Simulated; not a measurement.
# How the atoms sit in Cs₂HfF₆

Cs₂HfF₆, trigonal, space group P3̄m1 (No. 164), a = 6.382 Å and c = 4.986 Å. The picture shows the structure after relaxing cell and atoms with r²SCAN.

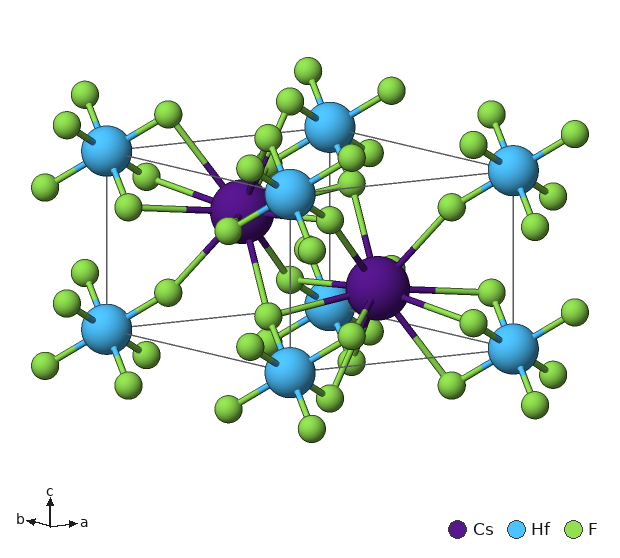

Thin lines mark the conventional cell. Atoms beyond the cell are drawn where they complete the neighbours of those inside.

## Questions

1. How many F atoms surround each Cs, and how are they arranged?
2. By how many F atoms is Hf surrounded, and in which shape?

## Answers

1. Twelve F, at the corners of a distorted anticuboctahedron, three at 3.10 Å and nine at 3.22–3.30 Å.
2. Six F, at the corners of an octahedron, 2.01 Å away.

The run says nothing on whether this crystal structure is the stable one.

Cost of the run (cell relaxation, r2SCAN, Cs2HfF6, 9 atoms, k-mesh 5×5×6, cutoff 500 eV): 88 s of wall time on 1 thread of Arm Neoverse V2, shared host.
